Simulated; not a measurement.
# Charge state +1 of Cs_Al in AlN (P6_3mc), part 2 of 2

Aim: the structure, spin and electronic states of Cs_Al in AlN (P6_3mc) with charge +1. The model is a cell of 72 host atoms with 1 Al taken out and 1 Cs put in.

Plane-wave PAW DFT, r2SCAN; relaxation and single points of a defect supercell at fixed charge in a uniform background.

So far: The starting structure; Relaxation, r2SCAN.

**2. Relaxation, r2SCAN (continued)**

Level of this step: plane-wave PAW DFT, r2SCAN; relaxation of all atoms of a defect supercell at fixed charge in a uniform background; PAW set soft_1.

Step by step:

```
step  energy less that of the first step (eV)  largest force component (eV/Å)
   1                                   0.0000                          9.6455
   2                                  -6.7801                          4.8080
   3                                  -9.5822                          1.9170
   4                                 -10.4154                          0.8857
   5                                 -10.5531                          0.5728
   6                                 -10.6180                          0.3010
   7                                 -10.6337                          0.0620
   8                                 -10.6347                          0.0513
   9                                 -10.6354                          0.0057
```

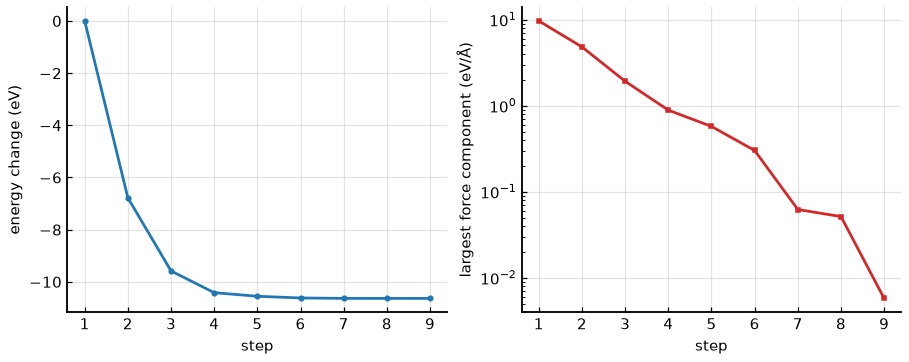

Energy and largest force along the relaxation.

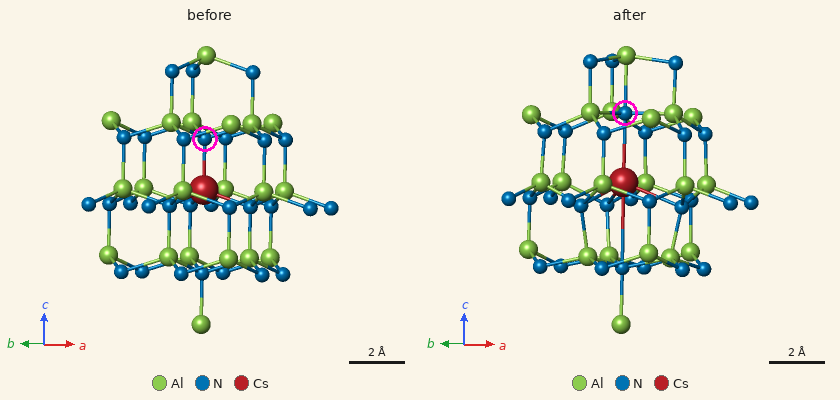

Before and after: the atoms that start within 5 Å of the centre. N40, which moves most, is ringed if it is among them.

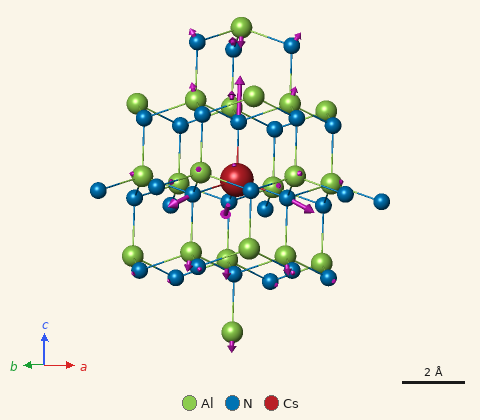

Displacements in the relaxation from the typed sites near the centre, exaggerated, the mean shift taken out; the longest in the cell stands for 0.72 Å.

The atoms that moved most (Å, from the sites as typed, ahead of the random displacement, the mean shift of all atoms taken out):

```csv
atom,dx,dy,dz,length
N40,0.002,-0.002,0.721,0.721
N11,-0.391,-0.224,-0.219,0.501
N43,-0.001,0.450,-0.219,0.500
N35,0.378,-0.218,-0.215,0.486
Al38,0.000,0.000,-0.218,0.218
Al9,-0.035,-0.022,-0.205,0.209
Al41,0.001,0.041,-0.204,0.208
Al33,0.035,-0.020,-0.203,0.207
```

The largest force component ends at 0.0057 eV/Å, within the tolerance of 0.02 eV/Å. The energy fell by 10.64 eV, counted from the randomly displaced start.

Neighbours of Cs34 at the end:

| atom | distance (Å) |
| --- | --- |
| N43 | 2.401 |
| N11 | 2.401 |
| N35 | 2.407 |
| N40 | 2.557 |
| N36 | 3.160 |
| Al10 | 3.175 |
| Al42 | 3.175 |
| Al45 | 3.176 |
| Al13 | 3.177 |
| Al2 | 3.185 |
| Al66 | 3.186 |
| Al37 | 3.188 |
| Al26 | 3.195 |
| Al58 | 3.196 |

**3. Single point**

The relaxed structure is kept and the sampling changed to a 2×2×2 shifted mesh. This run also reports how far each state near the gap is spread, and the spin density at the nuclei.

The sampling is now a 2×2×2 shifted mesh.

qp1_M1.point/input.yaml

```yaml
crystal:
  checkpoint: "../qp1_M1.relax.run"
  host: checkpoint
total_charge: 1
basis:
  ecutwfc: 500
  xc_grid: 2
hamiltonian:
  xc: r2scan
  pseudopotentials: { kind: paw, paw: { folder: soft_1 } }
kpoints:
  mp_grid: { grid: [2, 2, 2], shift: [0.5, 0.5, 0.5] }
magnetization:
  spin_polarized: true
  initial_magnetization: 1
  spin_locking: { lock_magnetization: hard }
scf:
  occupations: { method: fermi_dirac, width: 0.01 }
  max_iter: 80
output:
  forces: true
  eigenvalues: true
  charged_corrections:
    epsilon: [4.49, 4.49, 4.72]
    static_epsilon: [8.15, 8.15, 9.65]
    defect_position: [0.444444, 0.555556, 0.499602]
  eigenstates: { localisation: true }
  populations: true
  efg: {}
checkpoint:
  read: "../qp1_M1.relax.run"
  write: "../qp1_M1.point.run"
  compress: false
  write_wavefunctions: false
  write_every: 100000
```

Run with:

```console
$ dft run input.yaml --threads 4 --pin off --max-ram 15073MiB --backend cpu --events-out ev --progress --plain --runs-dir out
```

Numbers of over 12 decimals in the logs are rounded to 6 here.

The log of the run:

```text
[...]
crystal.checkpoint: the structure is that of <dir>, a `relax` run, at its step 9: its result, under r2scan at a charge of 1 e; 72 atoms read, 0 with a starting moment; crystal.structure_sha256 for this input is
Cs: output.efg is read without spin–orbit coupling, which moves field gradients at and beside such atoms by some per cent and up to a factor of two; PAW files take it under magnetization.noncollinear and magnetization.spin_orbit
[...]
Crystal: 72 atoms, lattice volume = 748.907 Å³
Basis set: ecut = 500 eV, 18913 PW (Γ), exchange–correlation on 144×144×150 points (8 copies of the dense FFT grid, shifted against one another)
Bands: 219, of which v1, the nominal top of the filled ones, is band 147 counted from 1 (146 counted from 0)
Symmetry: 1 space group operations
[...]
k-points: 4 of 8 (time reversal used)
[...]
Stability of the state it starts from, as read at its close in the collinear treatment: not read, because the mixer in use, unlike msr1, does not test its closes by its own steps (another_mixer); its run was given moments
Starting moments: Σ|m| = 1 μB on 72 of 72 sites; this step starts from the density that it was given
[...]
SCF iter   9: F=-38567.277362 eV  HF=-38567.277362 eV  |F-HF|=4.91e-9  |Δ(HF+E_count)|=   4.05e-8  Δρ=9.14e-7 (↑9.08e-7 ↓9.14e-7)  dr2=1.66e-8  dr2_τ=2.13e-10  dr2_m=5.59e-10  M=1.000 μB ∫|m|=2.947 μB  ethr=3.41e-11  ⟨swp⟩=7.9  Hψ=5999  notcnv=0
SCF 1 converged in 9 iterations: F = -38567.277362 eV  dr2 = 1.66e-8
[...]
this state was not tested for a lower state beside it, because the mixer in use, unlike msr1, does not test its closes by its own steps (another_mixer; see scf.mixing.algorithm and scf.lower_state_search)
SCF converged after 9 iterations
Magnetization: 1.0000 μB (147.0000 up, 146.0000 down)
Absolute magnetization: 2.9501 μB (∫|ρ↑−ρ↓|, with the PAW one-centre terms)
[...]
Per-site moments (μB) at R_I (Å): [(5.494370542231042e-6, 0.769909), (-0.00064776, 0.761464), (0.00136672, 0.773106), [... 69 left out ...]
Free energy (F): -38567.277362 eV
[...]
Internal energy: -38567.277362 eV  (E = F + TS)
E sigma→0 (E₀):  -38567.277362 eV
Fermi energy:    8.347591 (↑ 8.460243, ↓ 8.343919) eV
[...]
--- Forces (eV/Å), atoms counted from 1 ---
  atom   1  Al     0.01864260    -0.02528482    -0.01875784
  atom   2  Al    -0.07951983    -0.01337420    -0.04093101
  [... 7 atoms left out ...]
  atom  10  Al    -0.02020989     0.02247476    -0.02267218
  atom  11  N      0.02050324     0.03792300    -0.02683661
  [... 14 atoms left out ...]
  atom  26  Al    -0.03014244     0.00916100    -0.01895046
  [... 7 atoms left out ...]
  atom  34  Cs     0.02694639    -0.01803699     0.06431905
  atom  35  N      0.06201509    -0.03837237     0.00524922
  atom  36  N     -0.05269202     0.03095624     0.01270136
  [... 3 atoms left out ...]
  atom  40  N     -0.04689470     0.02676859     0.09335678
  [... 2 atoms left out ...]
  atom  43  N     -0.02687042    -0.02911232    -0.02251214
  [... 14 atoms left out ...]
  atom  58  Al    -0.01783051     0.01987146    -0.01766798
  [... 14 atoms left out ...]
  max |Σ_I F_I| component: 3.16e-2 eV/Å
--- PAW observables at the nuclei: V_zz in 10²¹ V/m², potentials from the cell's mean, atoms counted from 1 ---
  [... 2 lines on atoms farther from the defect left out ...]
  atom   2  Al V_zz =    -1.432070   η = 0.7736   by run symmetry: allowed
            electrostatic potential = -1231.377005 V   contact ρ = 10108.401137 e/Å³   contact ρ_s (e/Å³): all electrons -0.102000, valence -0.098218
  [... 14 lines on atoms farther from the defect left out ...]
  atom  10  Al V_zz =    -1.409486   η = 0.6987   by run symmetry: allowed
[...]
atom  11  N  V_zz =    +8.797020   η = 0.0257   by run symmetry: allowed
[...]
atom  26  Al V_zz =    -1.412609   η = 0.7229   by run symmetry: allowed
[...]
atom  34  Cs V_zz =   -27.277398   η = 0.0092   by run symmetry: allowed
[...]
atom  35  N  V_zz =    +9.009569   η = 0.0330   by run symmetry: allowed
[...]
atom  36  N  V_zz =    +0.123804   η = 0.1851   by run symmetry: allowed
[...]
atom  40  N  V_zz =    -2.383794   η = 0.0116   by run symmetry: allowed
[...]
atom  43  N  V_zz =    +8.795889   η = 0.0252   by run symmetry: allowed
[...]
atom  58  Al V_zz =    -1.409054   η = 0.7243   by run symmetry: allowed
[...]
F Makov-Payne    = n/a  (the rows are of the electrons' constant alone; dft place-levels tells what screens the charge)
[...]
--- Band table (eV; the first three rows and the last of 8) ---
[...]
[... further k-points left out ...]
--- Löwdin populations: 72 sites ---
  site symbol       q [e]    m [muB]
     0     Al      1.8457    -0.0000
     1     Al      1.8956    -0.0159
  [... 7 atoms left out ...]
     9     Al      1.8962    -0.0218
    10      N      5.8266     0.7984
  [... 14 atoms left out ...]
    25     Al      1.8944     0.0218
  [... 7 atoms left out ...]
    33     Cs      7.5621     0.0756
    34      N      5.8241    -0.7798
    35      N      6.0465     0.0035
  [... 3 atoms left out ...]
    39      N      6.1296     0.0192
  [... 2 atoms left out ...]
    42      N      5.8269     0.7981
  [... 14 atoms left out ...]
    57     Al      1.8944     0.0218
  [... 14 atoms left out ...]
  spilling = 0.008729 (of n_electrons = 293.000000)
```

The job ended after 3.1 min (4 threads of Arm Neoverse V1, shared host; peak memory 4.6 GiB).

Under r2SCAN at a 2×2×2 shifted mesh the largest force component on this structure is 0.09 eV/Å.

From eigenstates.tsv, first k-point; energies on the run's zero. The participation number counts the atoms that a state is spread over, of 72; bands count from 0.

```
spin  band  energy (eV)  occupation  participation  largest share on  share
down   140        6.843        1.00           40.7               N35   0.05
down   141        6.889        1.00           38.9               N63   0.06
down   142        6.979        1.00           37.2               N15   0.06
down   143        7.030        1.00           24.2               N40   0.10
down   144        7.054        1.00           26.6               N36   0.12
down   145        7.992        1.00            4.4               N40   0.45
down   146        8.927        0.00            4.7               N43   0.31
down   147        9.170        0.00            4.9               N11   0.31
down   148       13.082        0.00           45.8              Cs34   0.07
down   149       13.216        0.00           44.5              Cs34   0.06
down   150       13.287        0.00           51.3              Cs34   0.05
  up   141        6.848        1.00           29.7               N43   0.11
  up   142        6.894        1.00           35.7               N43   0.08
  up   143        6.962        1.00           27.9               N47   0.10
  up   144        7.039        1.00           26.7               N40   0.10
  up   145        7.064        1.00           22.4               N36   0.12
  up   146        7.993        1.00            4.4               N40   0.45
  up   147        8.964        0.00            2.6               N35   0.60
  up   148       13.066        0.00           43.9              Cs34   0.07
  up   149       13.195        0.00           47.7              Cs34   0.05
  up   150       13.244        0.00           45.9              Cs34   0.07
  up   151       13.359        0.00           53.0              Cs34   0.05
```

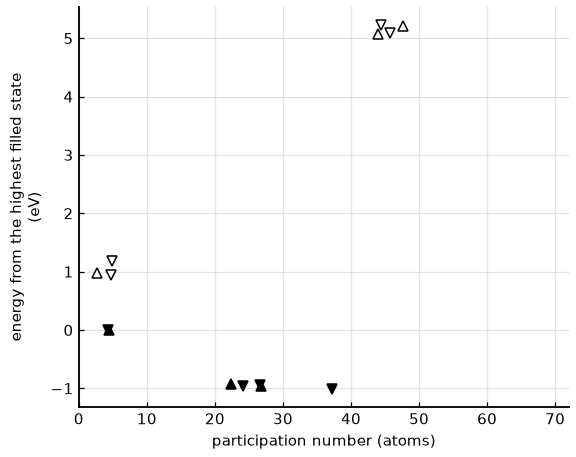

States next to the filling edge at the first k-point: energy against spread. Filled marks are occupied, open marks empty; triangles up and down are the spins.

Under r2SCAN at the first k-point of a 2×2×2 shifted mesh, the highest filled state is spin up, spread over 4 of 72 atoms, and the lowest empty one, 0.93 eV above it, is spin down, spread over 5 of 72 atoms.

Löwdin populations of the atoms near the centre, and their excess over far atoms of the same element, which can also hold differences between inequivalent host sites (the log counts sites from 0):

```csv
atom,distance from the centre (Å),electrons,excess
Cs34,0.07,7.562,-
N35,2.37,5.824,-0.243
N11,2.38,5.827,-0.241
N43,2.38,5.827,-0.240
N40,2.63,6.130,0.062
N36,3.09,6.047,-0.021
Al26,3.18,1.894,0.045
Al2,3.18,1.896,0.046
```

The largest moments in the atoms' spheres: N11 0.56, N43 0.56, N35 -0.54, N51 0.07, Cs34 0.07, N40 0.01 μB.

From the caveats of place-levels on the r2SCAN run of this state at a 2×2×2 shifted mesh, each cut to its opening words:

- charge +1 (1 μB): it parts from the run at its places by a charge that spreads by about 1.5 Å along one vector (1.4 Å or more is wide), by its potential at epsilon [4.49, 4.49, [...]
- charge +1 (1 μB): its alignment with the host at atomic sites is doubtful: the mean over the far sites moves by -0.0962 eV from their farther parts to their nearer, more than [...]
- charge +1 (1 μB): its displacements don't fall off away from the defect: farther atoms stand 0.038 Å off the host's places
- charge +1 (1 μB): flagged: stability check not made

**4. Outcome**

```yaml
charge: +1
total_moment: 1.00 μB, locked in the input
energy_gained_in_the_first_finished_relaxation_of_this_state_as_set_up: 10.64 eV, from the randomly displaced start
largest_displacement_from_the_ideal_sites: 0.72 Å
neighbours_of_cs34: N 2.40, N 2.40, N 2.41, N 2.56, N 3.16, Al 3.18, Al 3.18, Al 3.18, Al 3.18, Al 3.19, Al 3.19, Al 3.19, Al 3.20, Al 3.20 Å
correction_by_place_levels_image_charge_and_alignment_r2scan: 0.60 eV
move_of_cs34_off_its_site: 0.07 Å
highest_filled_state_at_the_first_k_point: spin up, spread over 4 of 72 atoms
lowest_empty_state_at_the_first_k_point: 0.93 eV above it, spin down, spread over 5 of 72 atoms
largest_moment_in_an_atom_s_sphere: 0.56 μB on N11; 2 others come within a tenth of that
```

In words: At charge +1 the cell relaxes by 10.64 eV from its start (a figure that depends in part on that start) in its first finished relaxation; after the last one (r2SCAN) atoms stand up to 0.72 Å from the ideal sites; at the first k-point the highest filled state is spread over 4 of 72 atoms and the lowest empty one lies 0.93 eV above it. place-levels (r2SCAN) holds charge +1 at 1 μB (lowest) and 3 μB (0.01 eV over the lowest), and puts (+1/0) at 1.03 eV above the valence top, with a gap of 4.88 eV. The energy fell by 10.635 eV from the randomly displaced start; against the sites as typed, N40 ends farthest off, by 0.72 Å, once the mean shift is taken out. Against a neutral run at the same places, place-levels reads the difference in charge as wide (1.45 Å where it is widest against the cell, wide from 1.40 Å); the carrier so read can be that of either run. What this leaves open: r2SCAN makes the gap too small and tends to spread out bound carriers; spin–orbit coupling, which can matter with heavy atoms, is left out.

[Logs are printed without paths, hosts, clocks, repeated set-up lines and the standing remarks that a program may print on its own settings, such as how far it seeks lower states.]

[Hosts, paths, dates, database ids (printed as entryN), source tags and the programs' standing remarks are cut or masked in the printed files.]

[A defect's name tells the site on which it was built; relaxed atoms can leave that site.]

[For some hosts the program warned that the k-mesh of the response run may be too coarse for force constants and the static dielectric constant; such warnings are not shown here.]
